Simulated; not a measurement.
# BH3+ (doublet): one geometry, many settings at a displaced geometry (v2)

Aim: run BH3+ (doublet) at one geometry under a spread of methods and options, and see what each costs and gives.

Program: an electronic-structure code, Gaussian basis. Level of theory: the settings change from run to run. These are calculated values, not measurements.

14 further runs of the same task are left out: 2 for a known fault of the program, 8 that didn't finish, 4 set aside as unsound or not needed.

## Step 1: The system

The geometry is a PBE0/def2-TZVP stationary point (not a proven minimum) with its atoms shifted at random (size 0.100 Å).

4 atoms, charge 1, spin multiplicity 2.

Atoms are counted from 1 here; the program's logs count them from 0.

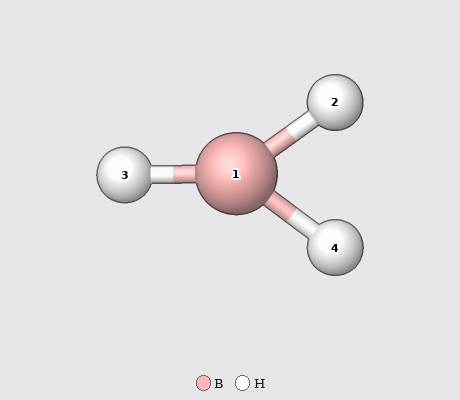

The geometry (boron pink, hydrogen white); atoms are numbered from 1 in the order of the file.

## Step 2: NEVPT2(5,4)/def2-SVP

Input file in.yaml:

```yaml
crystal:
  periodic: [false, false, false]
  atoms:
    - {symbol: B, position_ang: [0.018817, 0.006921, 0.065471]}
    - {symbol: H, position_ang: [-0.146058, 0.733079, -0.977681]}
    - {symbol: H, position_ang: [-0.069437, -0.017129, 1.243098]}
    - {symbol: H, position_ang: [0.013671, -0.790183, -0.967647]}
basis:
  gaussian: {orbitals: def2-SVP}
total_charge: 1
magnetization: {spin_polarized: false, initial_magnetization: 1}
correlation: {method: sc_nevpt2, electrons: outside_noble_gas, active_space: {window: {electrons: 5, orbitals: 4}}}
```

Run with:

```
$ dft run in.yaml --threads 1 --pin off --events-out ev --progress --plain --max-ram 2393MiB
```

The program printed:

```text
Functional definition: HF
  name "HF"
  cite "Fock, Z. Phys. 61, 126 (1930) doi:10.1007/BF01340294"
  parent pbe
  exchange = exact_x
  correlation = 0
300 factors; integrals over basis functions are off by at most 2.2e-3 eV
mean field evaluation 1: about -705.7777 eV, gradient 8.7e0 eV
mean field evaluation 2: about -705.7779 eV, gradient 8.7e0 eV
mean field evaluation 4: about -706.1773 eV, gradient 2.7e-1 eV
mean field evaluation 8: about -706.1778 eV, gradient 2.1e-4 eV
mean field -706.17784885 eV, -25.9515572808 hartree, gradient 1.2e-6 eV, S^2 0.750000; 0 other end points of the search recorded, 0 dependent functions left out
reference -706.17784885 eV, -25.9515572808 hartree; 4, 3 occupied and 25, 26 virtual orbitals, 300 factors
state -706.55702389 eV, -25.9654917066 hartree
state -706.55702389 eV, -25.9654917066 hartree; corrected -708.07205540 eV, -26.0211680876 hartree
Total energy: -708.07205540 eV, -26.0211680876 hartree
```

Run time: 0.18 s. Hardware: 1 thread of Arm Neoverse V1, shared host.

From the report: 24 determinants; active occupations 2.00, 1.98, 1.00, 0.02.

## Step 3: BCCD(T) on ROHF/aug-cc-pVDZ

in.yaml: that of step 2 with these lines changed.

```diff
@@ -8,5 +8,6 @@
 basis:
-  gaussian: {orbitals: def2-SVP}
+  gaussian: {orbitals: aug-cc-pVDZ}
 total_charge: 1
 magnetization: {spin_polarized: false, initial_magnetization: 1}
-correlation: {method: sc_nevpt2, electrons: outside_noble_gas, active_space: {window: {electrons: 5, orbitals: 4}}}
+correlation: {method: bccd_t, electrons: all}
+scf: {lower_state_search: full}
```

Same command.

The program printed, shortened:

```text
Functional definition: HF
  name "HF"
  cite "Fock, Z. Phys. 61, 126 (1930) doi:10.1007/BF01340294"
  parent pbe
[...]
480 factors; integrals over basis functions are off by at most 1.4e-3 eV
[...]
mean field -706.81634470 eV, -25.9750215703 hartree, gradient 1.6e-6 eV, S^2 0.750000; 3 other end points of the search recorded, 0 dependent functions left out
reference -706.81634470 eV, -25.9750215703 hartree; 4, 3 occupied and 46, 47 virtual orbitals, 480 factors
second order -2.01693252 eV of doubles, -0.07860236 eV of singles
cycle   1  -2.51727822 eV  change   -4.2e-1 eV  update   4.4e-2
[...]
cycle  10  -2.66877186 eV  change   -4.2e-6 eV  update   7.3e-6
perturbative correction -0.04016904 eV, -0.0014761851 hartree
Total energy: -709.52528560 eV, -26.0745733122 hartree
```

Run time: 1.3 s. Hardware: 1 thread of Arm Neoverse V1, shared host.

From the report: correlation -2.7089 eV; largest double amplitude 0.04.

## Step 4: CASCI(3,5)/STO-3G

in.yaml: that of step 3 with these lines changed.

```diff
@@ -8,6 +8,6 @@
 basis:
-  gaussian: {orbitals: aug-cc-pVDZ}
+  gaussian: {orbitals: STO-3G}
 total_charge: 1
 magnetization: {spin_polarized: false, initial_magnetization: 1}
-correlation: {method: bccd_t, electrons: all}
-scf: {lower_state_search: full}
+correlation: {active_space: {window: {electrons: 3, orbitals: 5}, fixed_orbitals: true, states: [{multiplicity: 2, weights: [0.5, 0.5, 0.5, 0.5]}, {multiplicity: 4, weights: [1]}], root: 0}}
+output: {forces: true}
```

The command is unchanged.

The program printed, shortened:

```text
Functional definition: HF
  name "HF"
  cite "Fock, Z. Phys. 61, 126 (1930) doi:10.1007/BF01340294"
  parent pbe
[...]
108 factors; integrals over basis functions are off by at most 2.0e-8 eV
[...]
mean field -698.20114246 eV, -25.6584187275 hartree, gradient 1.1e-6 eV, S^2 0.750000; 0 other end points of the search recorded, 0 dependent functions left out
reference -698.20114246 eV, -25.6584187275 hartree; 4, 3 occupied and 4, 5 virtual orbitals, 108 factors
state -698.38752121 eV, -25.6652680204 hartree
state -693.90539363 eV, -25.5005528699 hartree
state -692.25419348 eV, -25.4398723838 hartree
state -689.93468013 eV, -25.3546318404 hartree
state -691.41520162 eV, -25.4090400015 hartree
[...]
Total energy: -698.38752121 eV, -25.6652680204 hartree
Atom 0 at     0.018817     0.006921     0.065471 Å, force    -0.717931    -0.125055    -1.043834 eV/Å
Atom 1 at    -0.146058     0.733079    -0.977681 Å, force     0.197722     0.236869     0.540094 eV/Å
Atom 2 at    -0.069437    -0.017129     1.243098 Å, force     0.298342     0.023706    -0.090324 eV/Å
Atom 3 at     0.013671    -0.790183    -0.967647 Å, force     0.221867    -0.135519     0.594064 eV/Å
Dipole moment:     0.031063    -0.013254    -0.275808 e Å
```

Run time: 0.06 s. Hardware: 1 thread of Arm Neoverse V1, shared host.

From the report: 50 determinants; active occupations (of the averaged states) 1.33, 0.99, 0.67, 0.01, 0.01.

## Step 5: CCSDT(Q)/B on ROHF/def2-SVP

Input file in.yaml:

```yaml
crystal:
  periodic: [false, false, false]
  atoms:
    - {symbol: B, position_ang: [0.018817, 0.006921, 0.065471]}
    - {symbol: H, position_ang: [-0.146058, 0.733079, -0.977681]}
    - {symbol: H, position_ang: [-0.069437, -0.017129, 1.243098]}
    - {symbol: H, position_ang: [0.013671, -0.790183, -0.967647]}
basis:
  gaussian: {orbitals: def2-SVP, fitting: {mean_field: def2-universal-jkfit}}
total_charge: 1
magnetization: {spin_polarized: false, initial_magnetization: 1}
hamiltonian: {pseudopotentials: {relativity: scalar}}
correlation: {method: ccsdt_q_b, electrons: outside_noble_gas}
scf: {lower_state_search: light}
```

Same command.

The program printed, shortened:

```text
Functional definition: HF
  name "HF"
  cite "Fock, Z. Phys. 61, 126 (1930) doi:10.1007/BF01340294"
  parent pbe
[...]
129 factors; integrals over basis functions are off by at most 3.4e-1 eV
[...]
mean field -706.34877817 eV, -25.9578388175 hartree, gradient 1.6e-6 eV, S^2 0.750000; 0 other end points of the search recorded, 0 dependent functions left out
1 core orbitals not correlated: weight in the atoms' cores, before any rotation towards them, 1.000 or more for the frozen orbitals, at most 0.000 for the correlated occupied ones
reference -706.34877817 eV, -25.9578388175 hartree; 3, 2 occupied and 25, 26 virtual orbitals, 129 factors
second order -1.92548895 eV of doubles, -0.07408292 eV of singles
cycle   1  -2.40640415 eV  change   -4.1e-1 eV  update   4.5e-2
[...]
cycle  14  -2.60536949 eV  change   -2.5e-7 eV  update   2.8e-7
perturbative correction -0.00049688 eV, -0.0000182600 hartree
Total energy: -708.95464455 eV, -26.0536026404 hartree
Relativity: scalar
```

It took 1.7 s on 1 thread of Arm Neoverse V1, shared host.

From the report: correlation -2.6059 eV; T1 0.017; largest double amplitude 0.05.

## Step 6: CCSDT on ROHF/cc-pVDZ

Input file in.yaml:

```yaml
crystal:
  periodic: [false, false, false]
  atoms:
    - {symbol: B, position_ang: [0.018817, 0.006921, 0.065471]}
    - {symbol: H, position_ang: [-0.146058, 0.733079, -0.977681]}
    - {symbol: H, position_ang: [-0.069437, -0.017129, 1.243098]}
    - {symbol: H, position_ang: [0.013671, -0.790183, -0.967647]}
basis:
  gaussian: {orbitals: cc-pVDZ, fitting: {mean_field: def2-universal-jkfit}}
total_charge: 1
magnetization: {spin_polarized: false, initial_magnetization: 1}
correlation: {method: ccsdt, electrons: all}
accuracy: high
scf: {lower_state_search: off}
output: {forces: true}
```

Same command.

The program printed, shortened:

```text
Functional definition: HF
  name "HF"
  cite "Fock, Z. Phys. 61, 126 (1930) doi:10.1007/BF01340294"
  parent pbe
[...]
129 factors; integrals over basis functions are off by at most 3.4e-1 eV
[...]
mean field -706.78922450 eV, -25.9740249215 hartree, gradient 9.5e-8 eV, S^2 0.750000; 0 other end points of the search recorded, 0 dependent functions left out
reference -706.78922450 eV, -25.9740249215 hartree; 4, 3 occupied and 25, 26 virtual orbitals, 129 factors
second order -1.94620761 eV of doubles, -0.07645831 eV of singles
cycle   1  -2.44047574 eV  change   -4.2e-1 eV  update   4.6e-2
[...]
cycle  24  -2.64656296 eV  change  -4.4e-10 eV  update  4.9e-10
[...]
Total energy: -709.43578746 eV, -26.0712843164 hartree
Atom 0 at     0.018817     0.006921     0.065471 Å, force    -0.540104    -0.156560    -0.188945 eV/Å
Atom 1 at    -0.146058     0.733079    -0.977681 Å, force     0.162954    -0.088546    -0.070824 eV/Å
Atom 2 at    -0.069437    -0.017129     1.243098 Å, force     0.250039     0.028178     0.206881 eV/Å
Atom 3 at     0.013671    -0.790183    -0.967647 Å, force     0.127111     0.216928     0.052888 eV/Å
Dipole moment:     0.020430    -0.007529    -0.223696 e Å
Checks for a lower state left out: starts, cluster_reference, orbital_swaps, neighbouring_geometries, increment
```

It took 16 s on 1 thread of Arm Neoverse V1, shared host.

From the report: correlation -2.6466 eV; T1 0.015; largest double amplitude 0.05.

## Step 7: All runs side by side

```
                                        level         correlated  functions  energy (eV)    time
                         NEVPT2(5,4)/def2-SVP  outside noble gas         29    -708.0721  0.18 s
                  BCCD(T) on ROHF/aug-cc-pVDZ                all         50    -709.5253   1.3 s
CASCI(3,5)/STO-3G (lowest root of an average)                             8    -698.3875  0.06 s
 CCSDT(Q)/B on ROHF/def2-SVP (relativity set)  outside noble gas         29    -708.9546   1.7 s
                        CCSDT on ROHF/cc-pVDZ                all         29    -709.4358    16 s
```

## Step 8: Results

| quantity | value |
| --- | --- |
| runs | 5 |
| quickest | CASCI(3,5)/STO-3G (lowest root of an average), 0.06 s |
| slowest | CCSDT on ROHF/cc-pVDZ, 16 s |

In words: Total energies in different bases, with other cores or another treatment of relativity can't be set against each other. CCSDT on ROHF/cc-pVDZ took 259 times as long as CASCI(3,5)/STO-3G (lowest root of an average); the jobs differ in more than the method.
